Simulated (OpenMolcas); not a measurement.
## Energy and gradient calculation of CH2FNSi

The run: energy and gradient calculation of CH2FNSi. Method and program: B3LYP/6-31G*, RKS (OpenMolcas 26.06).

The geometry comes from this level: PBE0-D4/def2-TZVP.

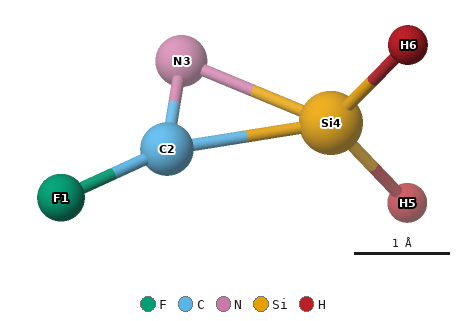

Fig. 1: The structure (ball-and-stick view, seen at a tilt; atoms are numbered from 1 in the order of the input). Bond lengths as drawn: C–F 1.31 Å, C–N 1.26 Å, C–Si 1.77 Å, H–Si 1.48 Å and N–Si 1.80 Å.

### Input
```
&GATEWAY
 BasLib = $CurrDir
 Coord
 6
 bohr
 F      2.68926925    -3.03924653     1.60910180
 C      0.96942950    -1.54088268     0.63041264
 N     -1.17937807    -2.09929675    -0.23527090
 Si    -0.53743811     1.23701472    -0.44200694
 H      0.00321253     2.34968546    -2.94324844
 H     -1.86572660     2.97197228     1.29370650
 Basis = 6-31Gs
 Group = NoSym

&SEWARD
 GridInput
 Grid=UltraFine
 End of Grid

&SCF
 KSDFT = B3LYP
 Thresholds = 1e-10 1e-07 1e-07 1e-05
 PrOrbitals = 0

&ALASKA
```

Launched with:
```bash
export MOLCAS_MEM=1860
pymolcas test.input > test.log
```

### The program's output
```
--- Start Module: gateway ---

                                              &GATEWAY

                       available to each process: 1.9 GB of memory, 1 thread

 Basis Set     1 Label: F.6-31GS
 Basis set is read from library:.
 basistype.tbl is not found

 Basis Set     2 Label: C.6-31GS
 Basis set is read from library:.
 basistype.tbl is not found

 Basis Set     3 Label: N.6-31GS
 Basis set is read from library:.
 basistype.tbl is not found

 Basis Set     4 Label: SI.6-31GS
 Basis set is read from library:.
 basistype.tbl is not found

 Basis Set     5 Label: H.6-31GS
 Basis set is read from library:.
 basistype.tbl is not found

++    Symmetry information:
      ---------------------

                    Character Table for C1

                             E
                    a        1  x, y, xy, Rz, z, xz, Ry, yz, Rx, I
--

++    Basis set information:
      ----------------------

      Basis set label: F.6-31GS.........

      Electronic valence basis set:
      ------------------
      Associated Effective Charge   9.000000 au
      Associated Actual Charge      9.000000 au
      Nuclear Model: Point charge

      Shell  nPrim  nBasis  Cartesian Spherical Contaminant
         s      10       3        X
         p       4       2        X
         d       1       1        X

      Basis set label: C.6-31GS.........

      Electronic valence basis set:
      ------------------
      Associated Effective Charge   6.000000 au
      Associated Actual Charge      6.000000 au
      Nuclear Model: Point charge

      Shell  nPrim  nBasis  Cartesian Spherical Contaminant
         s      10       3        X
         p       4       2        X
         d       1       1        X

      Basis set label: N.6-31GS.........

      Electronic valence basis set:
      ------------------
      Associated Effective Charge   7.000000 au
      Associated Actual Charge      7.000000 au
      Nuclear Model: Point charge

      Shell  nPrim  nBasis  Cartesian Spherical Contaminant
         s      10       3        X
         p       4       2        X
         d       1       1        X

      Basis set label: SI.6-31GS.........

      Electronic valence basis set:
      ------------------
      Associated Effective Charge  14.000000 au
      Associated Actual Charge     14.000000 au
      Nuclear Model: Point charge

      Shell  nPrim  nBasis  Cartesian Spherical Contaminant
         s      16       4        X
         p      10       3        X
         d       1       1        X

      Basis set label: H.6-31GS.........

      Electronic valence basis set:
      ------------------
      Associated Effective Charge   1.000000 au
      Associated Actual Charge      1.000000 au
      Nuclear Model: Point charge

      Shell  nPrim  nBasis  Cartesian Spherical Contaminant
         s       4       2        X
--

++    Molecular structure info:
      -------------------------

                    ************************************************
                    **** Cartesian Coordinates / bohr, angstrom ****
                    ************************************************

     Center  Label                x              y              z                     x              y              z
        1      F1               2.689269      -3.039247       1.609102              1.423100      -1.608300       0.851500
        2      C2               0.969430      -1.540883       0.630413              0.513000      -0.815400       0.333600
        3      N3              -1.179378      -2.099297      -0.235271             -0.624100      -1.110900      -0.124500
        4      SI4             -0.537438       1.237015      -0.442007             -0.284400       0.654600      -0.233900
        5      H5               0.003213       2.349685      -2.943248              0.001700       1.243400      -1.557500
        6      H6              -1.865727       2.971972       1.293707             -0.987300       1.572700       0.684600

                    ***************************************
                    *    InterNuclear Distances / bohr    *
                    ***************************************

               1 F1            2 C2            3 N3            4 SI4           5 H5            6 H6
    1 F1       0.000000
    2 C2       2.482091        0.000000
    3 N3       4.387670        2.382983        0.000000
    4 SI4      5.736297        3.337281        3.403792        0.000000
    5 H5       7.548469        5.370396        5.340890        2.790439        0.000000
    6 H6       7.548656        5.370654        5.341031        2.790543        4.672468        0.000000

                    *******************************************
                    *    InterNuclear Distances / angstrom    *
                    *******************************************

               1 F1            2 C2            3 N3            4 SI4           5 H5            6 H6
    1 F1       0.000000
    2 C2       1.313466        0.000000
    3 N3       2.321855        1.261020        0.000000
    4 SI4      3.035517        1.766013        1.801209        0.000000
    5 H5       3.994478        2.841891        2.826277        1.476637        0.000000
    6 H6       3.994577        2.842028        2.826352        1.476692        2.472564        0.000000

                    **************************************
                    *    Valence Bond Angles / degree    *
                    **************************************
                          Atom centers                 Phi
                      1 F1       2 C2       3 N3       128.80
                      5 H5       4 SI4      6 H6       113.69
--

            Nuclear Potential Energy            147.15455943 au

--- Stop Module: gateway /rc=_RC_ALL_IS_WELL_ ---

--- Start Module: seward ---

                                              &SEWARD

                       available to each process: 1.9 GB of memory, 1 thread

               SEWARD will generate:
                  Multipole Moment integrals up to order  2
                  Kinetic Energy integrals
                  Nuclear Attraction integrals (point charge)
                  One-Electron Hamiltonian integrals
                  Velocity integrals
                  Orbital angular momentum around (  0.3907  -0.8755   0.2775 )
                  Velocity quadrupole around (  0.3907  -0.8755   0.2775 )
                  Two-Electron Repulsion integrals

                   Integrals are discarded if absolute value <: 1.00E-14
                   Integral cutoff threshold is set to       <: 1.00E-16

            Nuclear Potential Energy            147.15455943 au

      Basis set specifications :
      Symmetry species         a
      Basis functions           68

--- Stop Module: seward /rc=_RC_ALL_IS_WELL_ ---
--- Module seward spent 1 second ---

--- Start Module: scf ---

                                                &SCF

                       available to each process: 1.9 GB of memory, 1 thread

 ###############################################################################
 ###     Minimized-density-differences option turned off!                    ###
 ###############################################################################
++    Input section:
      --------------

      Header of the integral files:

      Cartesian coordinates in angstrom:
      -----------------------------------------------------
      No.  Label        X            Y            Z
      -----------------------------------------------------
       1   F1         1.42310000  -1.60830000   0.85150000
       2   C2         0.51300000  -0.81540000   0.33360000
       3   N3        -0.62410000  -1.11090000  -0.12450000
       4   SI4       -0.28440000   0.65460000  -0.23390000
       5   H5         0.00170000   1.24340000  -1.55750000
       6   H6        -0.98730000   1.57270000   0.68460000
      -----------------------------------------------------
      Nuclear repulsion energy =  147.15455943
--

++    Orbital specifications:
      -----------------------

      Symmetry species               1
                                     a
      Frozen orbitals                0
      Occupied orbitals             19
      Secondary orbitals            49
      Deleted orbitals               0
      Total number of orbitals      68
      Number of basis functions     68
--

      Molecular charge                           0.000

      Numerical integration parameters
      --------------------------------
      Radial quadrature type:                         MHL
      Size of radial grid:                            99
      Lebedev angular grid:                           41
      Angular grid pruned with the crowding factor:  1.00E+10
                                 and fading factor:  1.00E+01
      Screening threshold for integral computation:   1.00E-11
      Radial quadrature accuracy:                     1.00E-25
      Maximum batch size:                             128
      AO values are stored on disk
      The same grid will be used for all iterations.

      DFT functional specifications
      -----------------------------
      Using Libxc version: 6.2.2
      Please cite the following reference:
      S. Lehtola, C. Steigemann, M. J.T. Oliveira, and M. A.L. Marques.,  SoftwareX 7, 1–5 (2018) doi:10.1016/j.softx.2017.11.002

      * B3LYP

++    Optimization specifications:
      ----------------------------

      SCF Algorithm: Conventional
      D(i)-D(i-1) density differences are used
      Number of density matrices in core                 5
      Maximum number of NDDO SCF iterations            400
      Maximum number of HF SCF iterations              400
      Threshold for SCF energy change             1.00E-10
      Threshold for density matrix                1.00E-07
      Threshold for Fock matrix                   1.00E-07
      Threshold for linear dependence             1.00E-09
      Threshold at which DIIS is turned on        1.50E-01
      Maximum depth in the DIIS procedure                5
      Maximum depth in the BFGS Hessian update          30
      Threshold at which QNR/C2DIIS is turned on  7.50E-02
      Threshold for Norm(delta) (QNR/C2DIIS)      1.00E-05
      All orbitals punched on: SCFORB
--

      Input vectors read from INPORB
      Orbital file label: *Guess orbitals

++ Convergence information
                                   B3LYP      iterations: Energy and convergence statistics

Iter     Tot. B3LYP      One-elec.       Two-elec.     Energy      Max Dij or  Max Fij      DNorm      TNorm      AccCon     Time
         Energy          Energy          Energy        Change      Delta Norm                                                in Sec.
   1  -482.585484008  -990.519570450   360.779527006   0.00E+00    6.02E-01*   2.02E-01*    7.70E+00   2.32E+02   None         1.
   2  -480.501704047  -995.763242017   368.106978536   2.08E+00*   2.15E-01*   9.78E-02*    6.92E+00   2.34E+02   EDIIS        1.
   3  -483.231682023  -997.145719292   366.759477835  -2.73E+00*   2.76E-01*   9.59E-02*    2.40E+00   2.35E+02   EDIIS        1.
   4  -483.135547005  -993.301354071   363.011247631   9.61E-02*   5.65E-02*   3.85E-02*    1.61E+00   2.32E+02   EDIIS        1.
   5  -483.319793253  -994.271803017   363.797450330  -1.84E-01*   1.18E-01*   1.68E-02*    4.50E-01   2.33E+02   c2DIIS       1.
   6  -483.310836678  -995.478532227   365.013136114   8.96E-03*   1.03E-02*   1.31E-02*    4.82E-01   2.34E+02   c2DIIS       1.
   7  -483.324657927  -995.138375727   364.659158365  -1.38E-02*   1.26E-02*   3.97E-03*    8.80E-02   2.34E+02   QNRc2DIIS    1.
   8  -483.324642508  -994.849658611   364.370456668   1.54E-05*   6.58E-03*   4.87E-03*    6.39E-02   2.34E+02   QNRc2DIIS    1.
   9  -483.324796907  -994.948811680   364.469455338  -1.54E-04*   2.00E-03*   6.75E-04*    3.00E-02   2.34E+02   QNRc2DIIS    1.
  10  -483.324807115  -994.975929677   364.496563127  -1.02E-05*   3.37E-04*   2.23E-04*    1.00E-02   2.34E+02   QNRc2DIIS    1.
  11  -483.324807470  -994.976170620   364.496803715  -3.55E-07*   4.19E-05*   1.35E-05*    1.24E-03   2.34E+02   QNRc2DIIS    1.
  12  -483.324807474  -994.976125200   364.496758291  -3.77E-09*   6.65E-06    1.22E-06*    2.04E-04   2.34E+02   QNRc2DIIS    1.
  13  -483.324807474  -994.976074790   364.496707881  -2.24E-11    3.50E-06    1.19E-06*    3.82E-05   2.34E+02   QNRc2DIIS    1.
  14  -483.324807474  -994.976113705   364.496746796  -1.84E-11    5.62E-07    1.42E-07*    1.54E-05   2.34E+02   QNRc2DIIS    1.
  15  -483.324807474  -994.976108093   364.496741184  -1.82E-12    1.20E-07    3.62E-08     2.56E-06   2.34E+02   QNRc2DIIS    1.

       Convergence after  15 Iterations
--

 *****************************************************************************************************************************
 *                                             SCF/KS-DFT Program, Final results                                             *
 *                                                       Final Results                                                       *
 *****************************************************************************************************************************

::    Total KS-DFT energy                            -483.3248074738
      One-electron energy                            -994.9761080929
      Two-electron energy                             364.4967411843
      Nuclear repulsion energy                        147.1545594348
      Kinetic energy (interpolated)                   480.8744626980
      Virial theorem                                    1.0050956018
      Total spin, S(S+1)                                0.0000000000
      Total spin, S                                     0.0000000000
      Max non-diagonal density matrix element           0.0000000966
      Max non-diagonal Fock matrix element              0.0000000208

      No orbitals printed

++    Molecular charges:
      ------------------

      Mulliken charges per centre
      ---------------------------

                F1      C2      N3      SI4     H5      H6
      Total    9.2152  5.6164  7.4232 13.6426  1.0513  1.0513

      N-E     -0.2152  0.3836 -0.4232  0.3574 -0.0513 -0.0513

      Total electronic charge=   38.000000

      Total            charge=   -0.000000
--

++    Molecular properties:
      ---------------------

      Charge (e):
                      =   -0.0000
      Dipole Moment (debye):
      Origin of the operator (angstrom)=    0.2067   -0.4633    0.1469
                   X=  2.6081E-01               Y=  2.4736E+00               Z= -2.4816E-01           Total=  2.4996E+00
      Quadrupole Moment (debye*angstrom):
      Origin of the operator (angstrom)=    0.2067   -0.4633    0.1469
                  XX= -3.0452E+01              XY= -1.9165E+00              XZ= -4.6228E-01              YY= -2.8823E+01
                  YZ= -8.3680E-01              ZZ= -2.8847E+01
      In traceless form (debye*angstrom)
                  XX= -1.6172E+00              XY= -2.8747E+00              XZ= -6.9343E-01              YY=  8.2675E-01
                  YZ= -1.2552E+00              ZZ=  7.9042E-01
--

--- Stop Module: scf /rc=_RC_ALL_IS_WELL_ ---
--- Module scf spent 13 seconds ---

--- Start Module: alaska ---

                                              &ALASKA

                       available to each process: 1.9 GB of memory, 1 thread

                     Threshold for contributions to the gradient: 1.000E-07

                    ********************************************
                    * Symmetry Adapted Cartesian Displacements *
                    ********************************************

           Irreducible representation : a
           Basis function(s) of irrep: x, y, xy, Rz, z, xz, Ry, yz, Rx, I

 Basis Label        Type   Center Phase
   1   F1           x         1     1
   2   F1           y         1     1
   3   F1           z         1     1
   4   C2           x         2     1
   5   C2           y         2     1
   6   C2           z         2     1
   7   N3           x         3     1
   8   N3           y         3     1
   9   N3           z         3     1
  10   SI4          x         4     1
  11   SI4          y         4     1
  12   SI4          z         4     1
  13   H5           x         5     1
  14   H5           y         5     1
  15   H5           z         5     1
  16   H6           x         6     1
  17   H6           y         6     1
  18   H6           z         6     1

                     No automatic utilization of translational and rotational invariance of the energy is employed.

 DFT contribution computed for a moving grid.

 Conventional ERI gradients!

 **************************************************
 *              Molecular gradients               *
 **************************************************

  Irreducible representation: a
 ------------------------------------------------------------------------------------------
                              X                       Y                       Z
 ------------------------------------------------------------------------------------------
  F1               -9.55897689755147E-03    6.40714925681607E-03   -5.15456253952706E-03
  C2               -3.08743608128825E-03   -2.56733157998623E-03   -9.93251793600880E-04
  N3                1.15380903397426E-02    9.49428606575786E-03    3.69604645156230E-03
  SI4               9.12401662001017E-04   -1.19693589369092E-02    2.14827484170588E-03
  H5               -5.50259293358168E-05   -6.37095410454869E-04    5.06037722020292E-04
  H6                2.50946906516170E-04   -7.27649395179775E-04   -2.02544682137873E-04
 ------------------------------------------------------------------------------------------

--- Stop Module: alaska /rc=_RC_ALL_IS_WELL_ ---
--- Module alaska spent 3 seconds ---

.##################.
.# Happy landing! #.
.##################.

    Timing: Wall=18.81 User=16.27 System=2.53
```

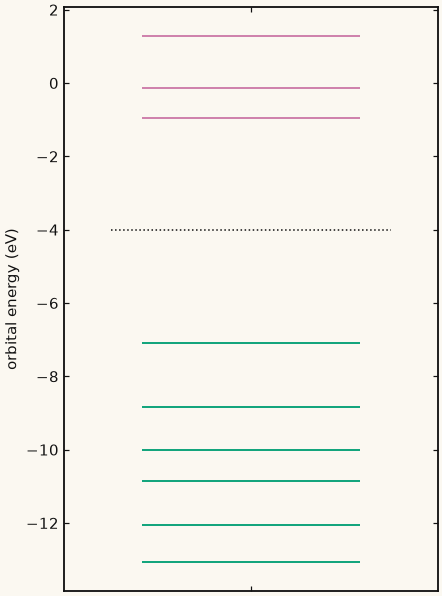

Fig. 2: Orbital energies near the frontier; the dotted line parts filled from empty levels, and levels within 0.02 eV of each other stand side by side. Highest filled −7.10 eV, lowest empty −0.94 eV, 6.16 eV apart.

### Summary

```json
{"quantity": "outcome", "value": "converged"}
{"quantity": "total energy", "value": "−483.324807 hartree"}
{"quantity": "basis functions", "value": "68"}
{"quantity": "largest force", "value": "0.792 eV/Å"}
{"quantity": "HOMO", "value": "−7.10 eV"}
{"quantity": "LUMO", "value": "−0.94 eV"}
{"quantity": "dipole moment", "value": "2.50 debye"}
{"quantity": "hardware", "value": "1 thread of Arm Neoverse V1, 24 GiB of memory available, shared host"}
{"quantity": "wall time", "value": "19 s"}
{"quantity": "peak memory", "value": "0.41 GiB"}
```
